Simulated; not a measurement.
Molecular dynamics of C₂H₂Cl₃F₃OSn (part 1 of 2)

C₂H₂Cl₃F₃OSn, computed with RKS BLYP/def2-SVP.

The geometry comes from this level: PBE0-D4/def2-TZVP. Figures and captions count atoms from 1; the log counts them from 0 in places.

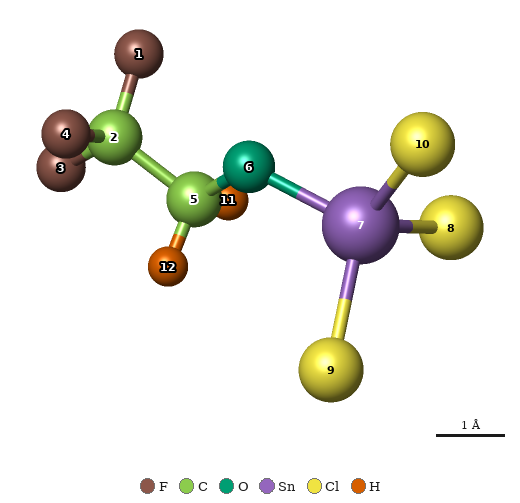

*The structure as given in the input (ball-and-stick view, seen at a tilt; atoms are numbered from 1 in the order of the input). Sticks mark near contacts.*

Input:
```yaml
crystal:
  periodic: [false, false, false]
  atoms:
    - {symbol: F, position_ang: [1.536809, -0.920121, -1.952823]}
    - {symbol: C, position_ang: [0.394171, -0.234591, -1.979460]}
    - {symbol: F, position_ang: [-0.397316, -0.789605, -2.907291]}
    - {symbol: F, position_ang: [0.673284, 1.008657, -2.369916]}
    - {symbol: C, position_ang: [-0.313996, -0.262327, -0.640113]}
    - {symbol: O, position_ang: [0.527818, 0.323339, 0.313423]}
    - {symbol: Sn, position_ang: [0.012548, 0.435225, 2.177159]}
    - {symbol: Cl, position_ang: [-0.384573, -1.682520, 2.960283]}
    - {symbol: Cl, position_ang: [-1.915402, 1.664493, 2.341969]}
    - {symbol: Cl, position_ang: [1.740072, 1.430650, 3.273773]}
    - {symbol: H, position_ang: [-0.539937, -1.312266, -0.419385]}
    - {symbol: H, position_ang: [-1.256579, 0.283865, -0.763719]}
basis:
  gaussian: {orbitals: def2-SVP}
hamiltonian: {xc: {name: BLYP}}
md: {timestep: 0.5 fs, n_steps: 30, ensemble: nvt_langevin, temperature: 700, initial_velocities: maxwell_boltzmann, friction: 0.01, seed: 471}
```

Run on 4 CPU threads, shared host.

Run as:
```bash
dft run in.yaml --threads 4 --pin off --events-out ev --progress --plain --max-ram 66560MiB --backend cuda --devices 0, --max-vram 37GiB
```

Output:
```
Functional definition: BLYP
  name "BLYP"
  cite "Becke, Phys. Rev. A 38, 3098 (1988) doi:10.1103/PhysRevA.38.3098"
  cite "Lee, Yang & Parr, Phys. Rev. B 37, 785 (1988) doi:10.1103/PhysRevB.37.785"
  parameter beta = 0.0042
  parameter a = 0.04918
  parameter b = 0.132
  parameter c = 0.2533
  parameter d = 0.349
  exchange = b88_x(beta = beta)
  correlation = lyp_c(a = a, b = b, c = c, d = d)
1895 factors; their error is unknown
mean field evaluation 1: about -55673.2738 eV, gradient 6.8e1 eV
mean field evaluation 2: about -55574.0632 eV, gradient 1.9e2 eV
mean field evaluation 4: about -55681.9262 eV, gradient 1.3e1 eV
mean field evaluation 8: about -55682.2986 eV, gradient 1.2e-1 eV
mean field evaluation 16: about -55682.1989 eV, gradient 2.6e-3 eV
mean field -55682.19885418 eV, -2046.2830651410 hartree, gradient 5.5e-5 eV, S^2 0.000000; 0 other end points of the search recorded, 0 dependent functions left out
the calculation of the forces begins
reference -55682.19923101 eV, -2046.2830789894 hartree; 61, 61 occupied and 113, 113 virtual orbitals, 1895 factors
md step     0: t =     0.00 fs  T =   641.7 K  F+E_penalty+E_count = -55682.19885418 eV  E_kin = 0.995302 eV  (30 SCF iters)
these checks for a lower state are left out or cut short: starts, cluster_reference, orbital_swaps, neighbouring_geometries, increment
1895 factors; their error is unknown
mean field -55682.17498932 eV, -2046.2821881238 hartree, gradient 2.6e-5 eV, S^2 0.000000; 0 other end points of the search recorded, 0 dependent functions left out
the calculation of the forces begins
reference -55682.17536647 eV, -2046.2822019836 hartree; 61, 61 occupied and 113, 113 virtual orbitals, 1895 factors
md step     1: t =     0.50 fs  T =   630.0 K  F+E_penalty+E_count = -55682.17498932 eV  E_kin = 0.977213 eV  (32 SCF iters)
[... from here on the SCF iterations and repeated set-up lines of each step are left out, up to the last step ...]
md step     2: t =     1.00 fs  T =   630.1 K  F+E_penalty+E_count = -55682.12043043 eV  E_kin = 0.977417 eV  (32 SCF iters)
md step     3: t =     1.50 fs  T =   619.3 K  F+E_penalty+E_count = -55682.04731111 eV  E_kin = 0.960553 eV  (33 SCF iters)
md step     4: t =     2.00 fs  T =   575.2 K  F+E_penalty+E_count = -55681.97005973 eV  E_kin = 0.892280 eV  (33 SCF iters)
md step     5: t =     2.50 fs  T =   518.9 K  F+E_penalty+E_count = -55681.90361657 eV  E_kin = 0.804937 eV  (33 SCF iters)
md step     6: t =     3.00 fs  T =   511.0 K  F+E_penalty+E_count = -55681.85353176 eV  E_kin = 0.792631 eV  (33 SCF iters)
md step     7: t =     3.50 fs  T =   490.6 K  F+E_penalty+E_count = -55681.81398633 eV  E_kin = 0.761051 eV  (33 SCF iters)
md step     8: t =     4.00 fs  T =   467.2 K  F+E_penalty+E_count = -55681.78061922 eV  E_kin = 0.724645 eV  (33 SCF iters)
md step     9: t =     4.50 fs  T =   445.1 K  F+E_penalty+E_count = -55681.75474242 eV  E_kin = 0.690480 eV  (33 SCF iters)
md step    10: t =     5.00 fs  T =   439.1 K  F+E_penalty+E_count = -55681.73279470 eV  E_kin = 0.681031 eV  (33 SCF iters)
md step    11: t =     5.50 fs  T =   410.7 K  F+E_penalty+E_count = -55681.70904425 eV  E_kin = 0.636997 eV  (33 SCF iters)
md step    12: t =     6.00 fs  T =   391.0 K  F+E_penalty+E_count = -55681.68417406 eV  E_kin = 0.606427 eV  (32 SCF iters)
md step    13: t =     6.50 fs  T =   367.2 K  F+E_penalty+E_count = -55681.66133229 eV  E_kin = 0.569541 eV  (33 SCF iters)
md step    14: t =     7.00 fs  T =   372.4 K  F+E_penalty+E_count = -55681.64599834 eV  E_kin = 0.577601 eV  (33 SCF iters)
md step    15: t =     7.50 fs  T =   356.3 K  F+E_penalty+E_count = -55681.64051312 eV  E_kin = 0.552636 eV  (33 SCF iters)
md step    16: t =     8.00 fs  T =   344.9 K  F+E_penalty+E_count = -55681.64279847 eV  E_kin = 0.534917 eV  (33 SCF iters)
md step    17: t =     8.50 fs  T =   355.7 K  F+E_penalty+E_count = -55681.65389277 eV  E_kin = 0.551753 eV  (33 SCF iters)
md step    18: t =     9.00 fs  T =   384.9 K  F+E_penalty+E_count = -55681.67810074 eV  E_kin = 0.597013 eV  (32 SCF iters)
md step    19: t =     9.50 fs  T =   384.9 K  F+E_penalty+E_count = -55681.71941834 eV  E_kin = 0.596956 eV  (32 SCF iters)
md step    20: t =    10.00 fs  T =   399.0 K  F+E_penalty+E_count = -55681.77292231 eV  E_kin = 0.618822 eV  (32 SCF iters)
md step    21: t =    10.50 fs  T =   417.5 K  F+E_penalty+E_count = -55681.82452041 eV  E_kin = 0.647549 eV  (33 SCF iters)
md step    22: t =    11.00 fs  T =   431.5 K  F+E_penalty+E_count = -55681.86612531 eV  E_kin = 0.669268 eV  (33 SCF iters)
md step    23: t =    11.50 fs  T =   461.6 K  F+E_penalty+E_count = -55681.89508961 eV  E_kin = 0.715965 eV  (33 SCF iters)
md step    24: t =    12.00 fs  T =   446.2 K  F+E_penalty+E_count = -55681.90550313 eV  E_kin = 0.692153 eV  (33 SCF iters)
md step    25: t =    12.50 fs  T =   434.2 K  F+E_penalty+E_count = -55681.89949606 eV  E_kin = 0.673491 eV  (33 SCF iters)
md step    26: t =    13.00 fs  T =   426.7 K  F+E_penalty+E_count = -55681.88727356 eV  E_kin = 0.661811 eV  (32 SCF iters)
md step    27: t =    13.50 fs  T =   416.2 K  F+E_penalty+E_count = -55681.87781891 eV  E_kin = 0.645640 eV  (32 SCF iters)
md step    28: t =    14.00 fs  T =   428.6 K  F+E_penalty+E_count = -55681.87907187 eV  E_kin = 0.664855 eV  (32 SCF iters)
md step    29: t =    14.50 fs  T =   401.2 K  F+E_penalty+E_count = -55681.89149075 eV  E_kin = 0.622289 eV  (32 SCF iters)
these checks for a lower state are left out or cut short: starts, cluster_reference, orbital_swaps, neighbouring_geometries, increment
1895 factors; their error is unknown
mean field -55681.90491152 eV, -2046.2722629477 hartree, gradient 2.3e-5 eV, S^2 0.000000; 0 other end points of the search recorded, 0 dependent functions left out
the calculation of the forces begins
reference -55681.90529055 eV, -2046.2722768766 hartree; 61, 61 occupied and 113, 113 virtual orbitals, 1895 factors
1895 factors; their error is unknown
mean field evaluation 256: about -55566.9453 eV, gradient 2.0e2 eV
mean field -55681.90491152 eV, -2046.2722629477 hartree, gradient 2.4e-5 eV, S^2 0.000000; 1 other end points of the search recorded, 0 dependent functions left out
the calculation of the forces begins
reference -55681.90529055 eV, -2046.2722768766 hartree; 61, 61 occupied and 113, 113 virtual orbitals, 1895 factors
md step    30: t =    15.00 fs  T =   431.3 K  F+E_penalty+E_count = -55681.90491152 eV  E_kin = 0.669072 eV  (32 SCF iters)
```

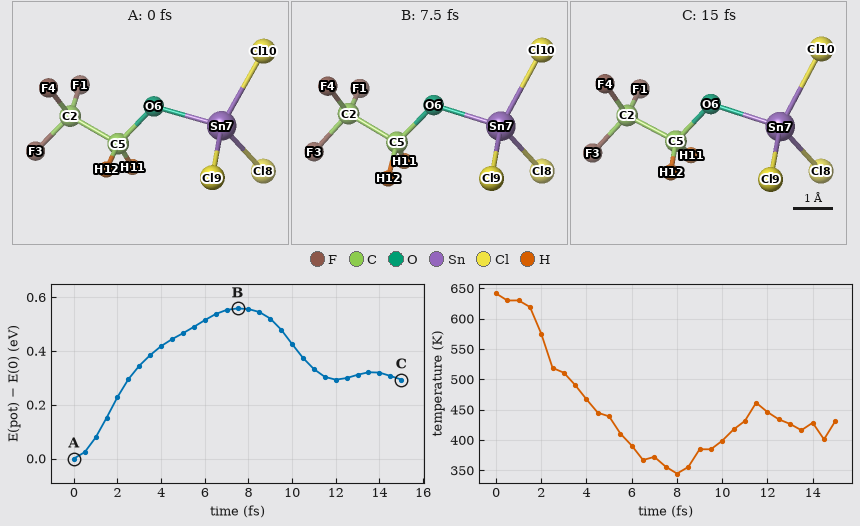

*Frames of the molecular dynamics (ball-and-stick, seen at a tilt) above the curves, on which the letters mark them.*

The trajectory kept here has 31 frames over 15 fs. The temperature starts at 642 K, ranges from 345 to 642 K and averages 408 K over the second half. The potential energy ends 0.294 eV above its first value. After an unweighted best fit of the last frame on the first, the root-mean-square displacement is 0.14 Å, and H11 has moved furthest (0.31 Å).

```
Total energy: -55681.90529055 eV, -2046.2722768766 hartree
Atom 0 at     1.442377    -1.008317    -1.915674 Å, force     0.679514     1.017258    -0.565746 eV/Å
Atom 1 at     0.353012    -0.160826    -1.989250 Å, force     0.786738    -1.849090    -1.669588 eV/Å
Atom 2 at    -0.464602    -0.836110    -2.924445 Å, force     0.339672     1.588684     0.569895 eV/Å
Atom 3 at     0.720678     1.083796    -2.408450 Å, force    -0.493037    -1.212087     0.104455 eV/Å
Atom 4 at    -0.259201    -0.276463    -0.650199 Å, force     0.297361    -1.195987     1.718965 eV/Å
Atom 5 at     0.543396     0.415167     0.297543 Å, force     0.394227     0.231802    -0.507999 eV/Å
Atom 6 at    -0.004649     0.422745     2.195423 Å, force     0.541308     1.258976    -0.091441 eV/Å
Atom 7 at    -0.370935    -1.673814     2.964289 Å, force    -0.257926    -1.659831     0.593978 eV/Å
Atom 8 at    -1.971948     1.649190     2.366154 Å, force    -0.611844     0.383268     0.076594 eV/Å
Atom 9 at     1.790703     1.470431     3.259517 Å, force     0.224623     0.143290     0.205968 eV/Å
Atom 10 at    -0.184413    -1.408930    -0.451366 Å, force    -0.659601     1.065560    -0.198195 eV/Å
Atom 11 at    -1.273107     0.080598    -0.614167 Å, force    -1.241034     0.228157    -0.236886 eV/Å
Dipole moment:    -0.277067    -0.093218     0.269396 e Å
```

Trajectory as extended XYZ (Å, eV, eV/Å), 31 frames, from step=0 to step=30:
```
12
Properties=species:S:1:pos:R:3:forces:R:3 step=0 time_fs=0.0 energy=-55682.19885 temperature=641.7
F     1.5368   -0.9201   -1.9528    0.9632  -0.6175   0.1028
C     0.3942   -0.2346   -1.9795   -0.1428  -0.0120   0.2372
F    -0.3973   -0.7896   -2.9073   -0.7308  -0.4900  -0.7540
F     0.6733    1.0087   -2.3699    0.1943   1.0998  -0.2689
C    -0.3140   -0.2623   -0.6401   -0.0227  -0.0338  -0.1206
O     0.5278    0.3233    0.3134    0.8252   0.2321  -0.8481
Sn    0.0125    0.4352    2.1772   -0.1212   0.0285   0.4336
Cl   -0.3846   -1.6825    2.9603   -0.2125  -1.1892   0.4469
Cl   -1.9154    1.6645    2.3420   -1.0761   0.7000   0.0978
Cl    1.7401    1.4306    3.2738    1.0142   0.5808   0.6263
H    -0.5399   -1.3123   -0.4194   -0.1728  -0.5303   0.1065
H    -1.2566    0.2839   -0.7637   -0.5180   0.2317  -0.0597
12
Properties=species:S:1:pos:R:3:forces:R:3 step=1 time_fs=0.5 energy=-55682.17499 temperature=630.0
F     1.5288   -0.9210   -1.9516    1.2840  -0.7329   0.0775
C     0.3981   -0.2311   -1.9820   -0.5283  -0.1411   0.4336
F    -0.3977   -0.7914   -2.9073   -0.7216  -0.4227  -0.7522
F     0.6742    1.0072   -2.3692    0.2650   1.3042  -0.3842
C    -0.3122   -0.2613   -0.6401    0.3825  -1.0512  -0.0159
O     0.5288    0.3269    0.3167    0.7001   0.1583  -1.0398
Sn    0.0121    0.4352    2.1771   -0.1292   0.0577   0.5209
Cl   -0.3832   -1.6819    2.9600   -0.2137  -1.2017   0.4535
Cl   -1.9163    1.6642    2.3426   -1.0716   0.6962   0.0995
Cl    1.7423    1.4313    3.2721    0.9939   0.5707   0.6162
H    -0.5325   -1.3410   -0.4352    0.0162   0.1823   0.0588
H    -1.2535    0.2530   -0.7635   -0.9774   0.5800  -0.0679
12
Properties=species:S:1:pos:R:3:forces:R:3 step=2 time_fs=1.0 energy=-55682.12043 temperature=630.1
F     1.5209   -0.9222   -1.9504    1.6106  -0.8495   0.0515
C     0.4023   -0.2274   -1.9847   -0.9494  -0.2847   0.6266
F    -0.3982   -0.7935   -2.9076   -0.6971  -0.3429  -0.7364
F     0.6751    1.0059   -2.3684    0.3442   1.5174  -0.5082
C    -0.3103   -0.2598   -0.6402    0.7901  -1.9069   0.0432
O     0.5299    0.3304    0.3202    0.5748   0.0807  -1.2418
Sn    0.0116    0.4350    2.1770   -0.1377   0.0878   0.6175
Cl   -0.3819   -1.6815    2.9598   -0.2147  -1.2124   0.4595
Cl   -1.9173    1.6639    2.3431   -1.0653   0.6915   0.1009
Cl    1.7446    1.4320    3.2704    0.9706   0.5588   0.6044
H    -0.5258   -1.3680   -0.4525    0.1712   0.7756   0.0572
H    -1.2525    0.2237   -0.7630   -1.3973   0.8846  -0.0744
12
Properties=species:S:1:pos:R:3:forces:R:3 step=3 time_fs=1.5 energy=-55682.04731 temperature=619.3
F     1.5131   -0.9236   -1.9491    1.9421  -0.9646   0.0268
C     0.4067   -0.2232   -1.9871   -1.3849  -0.4429   0.8025
F    -0.3986   -0.7956   -2.9083   -0.6665  -0.2535  -0.7099
F     0.6761    1.0050   -2.3673    0.4289   1.7339  -0.6335
C    -0.3081   -0.2584   -0.6403    1.1201  -2.5423   0.0583
O     0.5316    0.3338    0.3239    0.4472  -0.0006  -1.4525
Sn    0.0111    0.4349    2.1769   -0.1481   0.1150   0.7212
Cl   -0.3809   -1.6813    2.9596   -0.2151  -1.2191   0.4640
Cl   -1.9184    1.6636    2.3439   -1.0576   0.6860   0.1017
Cl    1.7470    1.4328    3.2686    0.9464   0.5464   0.5924
H    -0.5192   -1.3916   -0.4709    0.2958   1.2265   0.0966
H    -1.2546    0.1955   -0.7628   -1.7083   1.1154  -0.0676
12
Properties=species:S:1:pos:R:3:forces:R:3 step=4 time_fs=2.0 energy=-55681.97006 temperature=575.2
F     1.5055   -0.9250   -1.9479    2.2588  -1.0684   0.0013
C     0.4109   -0.2183   -1.9897   -1.8044  -0.6347   0.9704
F    -0.3988   -0.7978   -2.9092   -0.6318  -0.1529  -0.6803
F     0.6773    1.0047   -2.3663    0.5112   1.9507  -0.7589
C    -0.3056   -0.2577   -0.6406    1.2956  -2.9405   0.0383
O     0.5335    0.3372    0.3275    0.3227  -0.0886  -1.6612
Sn    0.0105    0.4348    2.1769   -0.1610   0.1398   0.8203
Cl   -0.3800   -1.6812    2.9593   -0.2152  -1.2241   0.4677
Cl   -1.9197    1.6632    2.3448   -1.0478   0.6793   0.1022
Cl    1.7492    1.4337    3.2667    0.9236   0.5349   0.5814
H    -0.5130   -1.4119   -0.4899    0.3993   1.5582   0.1617
H    -1.2598    0.1695   -0.7626   -1.8507   1.2464  -0.0430
12
Properties=species:S:1:pos:R:3:forces:R:3 step=5 time_fs=2.5 energy=-55681.90362 temperature=518.9
F     1.4981   -0.9264   -1.9467    2.5598  -1.1704  -0.0242
C     0.4148   -0.2134   -1.9921   -2.2136  -0.8223   1.1062
F    -0.3995   -0.8001   -2.9105   -0.5850  -0.0455  -0.6400
F     0.6788    1.0047   -2.3653    0.5863   2.1511  -0.8765
C    -0.3029   -0.2577   -0.6412    1.2272  -3.1063   0.0016
O     0.5351    0.3405    0.3308    0.2162  -0.1735  -1.8501
Sn    0.0101    0.4347    2.1770   -0.1758   0.1654   0.9038
Cl   -0.3790   -1.6810    2.9591   -0.2157  -1.2312   0.4721
Cl   -1.9212    1.6627    2.3457   -1.0352   0.6708   0.1024
Cl    1.7513    1.4348    3.2649    0.9033   0.5249   0.5719
H    -0.5062   -1.4283   -0.5080    0.4787   1.7837   0.2360
H    -1.2699    0.1468   -0.7608   -1.7462   1.2530  -0.0031
12
Properties=species:S:1:pos:R:3:forces:R:3 step=6 time_fs=3.0 energy=-55681.85353 temperature=511.0
F     1.4909   -0.9279   -1.9457    2.8515  -1.2687  -0.0445
C     0.4185   -0.2086   -1.9938   -2.6158  -0.9894   1.1828
F    -0.4004   -0.8026   -2.9121   -0.5287   0.0690  -0.5835
F     0.6802    1.0053   -2.3645    0.6558   2.3220  -0.9796
C    -0.3000   -0.2583   -0.6422    0.9211  -3.0815  -0.0491
O     0.5367    0.3438    0.3333    0.1237  -0.2501  -2.0050
Sn    0.0097    0.4346    2.1772   -0.1905   0.1866   0.9677
Cl   -0.3782   -1.6809    2.9592   -0.2154  -1.2343   0.4743
Cl   -1.9230    1.6622    2.3466   -1.0195   0.6606   0.1022
Cl    1.7533    1.4358    3.2630    0.8852   0.5162   0.5637
H    -0.4974   -1.4402   -0.5255    0.5288   1.9158   0.3187
H    -1.2849    0.1274   -0.7585   -1.3962   1.1540   0.0521
12
Properties=species:S:1:pos:R:3:forces:R:3 step=7 time_fs=3.5 energy=-55681.81399 temperature=490.6
F     1.4839   -0.9295   -1.9449    3.1255  -1.3569  -0.0612
C     0.4220   -0.2039   -1.9950   -2.9894  -1.1197   1.2034
F    -0.4015   -0.8054   -2.9139   -0.4678   0.1868  -0.5184
F     0.6817    1.0065   -2.3642    0.7141   2.4411  -1.0604
C    -0.2972   -0.2592   -0.6435    0.4788  -2.9407  -0.1014
O     0.5382    0.3469    0.3352    0.0397  -0.3189  -2.1355
Sn    0.0093    0.4345    2.1774   -0.2030   0.2092   1.0181
Cl   -0.3774   -1.6810    2.9591   -0.2151  -1.2376   0.4762
Cl   -1.9248    1.6616    2.3477   -1.0012   0.6488   0.1019
Cl    1.7553    1.4368    3.2613    0.8660   0.5067   0.5545
H    -0.4865   -1.4480   -0.5429    0.5518   1.9774   0.4070
H    -1.3031    0.1105   -0.7571   -0.8995   1.0037   0.1158
12
Properties=species:S:1:pos:R:3:forces:R:3 step=8 time_fs=4.0 energy=-55681.78062 temperature=467.2
F     1.4770   -0.9315   -1.9439    3.3856  -1.4412  -0.0771
C     0.4250   -0.1997   -1.9956   -3.3260  -1.1835   1.1833
F    -0.4028   -0.8080   -2.9153   -0.4101   0.2972  -0.4583
F     0.6832    1.0085   -2.3641    0.7587   2.4979  -1.1169
C    -0.2945   -0.2608   -0.6452   -0.0062  -2.7206  -0.1343
O     0.5392    0.3499    0.3369   -0.0309  -0.3848  -2.2518
Sn    0.0089    0.4344    2.1777   -0.2136   0.2320   1.0584
Cl   -0.3767   -1.6811    2.9588   -0.2150  -1.2424   0.4786
Cl   -1.9268    1.6609    2.3488   -0.9831   0.6374   0.1018
Cl    1.7573    1.4379    3.2595    0.8473   0.4975   0.5457
H    -0.4732   -1.4522   -0.5596    0.5444   1.9773   0.4979
H    -1.3226    0.0973   -0.7556   -0.3511   0.8331   0.1727
12
Properties=species:S:1:pos:R:3:forces:R:3 step=9 time_fs=4.5 energy=-55681.75474 temperature=445.1
F     1.4702   -0.9338   -1.9427    3.6080  -1.5089  -0.0922
C     0.4272   -0.1961   -1.9960   -3.6040  -1.2005   1.1420
F    -0.4043   -0.8103   -2.9165   -0.3615   0.3959  -0.4082
F     0.6847    1.0109   -2.3638    0.7921   2.5068  -1.1548
C    -0.2922   -0.2628   -0.6469   -0.4877  -2.4201  -0.1444
O     0.5399    0.3534    0.3382   -0.0842  -0.4479  -2.3516
Sn    0.0084    0.4343    2.1778   -0.2201   0.2507   1.0901
Cl   -0.3761   -1.6814    2.9585   -0.2146  -1.2454   0.4798
Cl   -1.9288    1.6601    2.3496   -0.9678   0.6275   0.1024
Cl    1.7591    1.4388    3.2575    0.8299   0.4890   0.5380
H    -0.4589   -1.4508   -0.5747    0.5146   1.8895   0.5901
H    -1.3428    0.0871   -0.7521    0.1953   0.6634   0.2088
12
Properties=species:S:1:pos:R:3:forces:R:3 step=10 time_fs=5.0 energy=-55681.73280 temperature=439.1
F     1.4641   -0.9366   -1.9414    3.7623  -1.5401  -0.1080
C     0.4285   -0.1926   -1.9961   -3.7891  -1.2003   1.0702
F    -0.4060   -0.8124   -2.9178   -0.3147   0.4912  -0.3551
F     0.6864    1.0137   -2.3637    0.8110   2.4689  -1.1744
C    -0.2896   -0.2649   -0.6484   -0.9623  -2.0498  -0.1376
O     0.5405    0.3568    0.3396   -0.1229  -0.5072  -2.4427
Sn    0.0077    0.4340    2.1781   -0.2230   0.2718   1.1177
Cl   -0.3755   -1.6817    2.9581   -0.2151  -1.2521   0.4821
Cl   -1.9308    1.6593    2.3502   -0.9545   0.6188   0.1032
Cl    1.7607    1.4397    3.2557    0.8127   0.4806   0.5306
H    -0.4442   -1.4445   -0.5889    0.4732   1.7128   0.6858
H    -1.3634    0.0789   -0.7472    0.7225   0.5055   0.2281
```

Run time: the run behind this (12 atoms in its input) took 93 s on one NVIDIA H100 GPU, with 4 threads of AMD EPYC 7R13. The machine and GPU were shared, and the program was a development build.
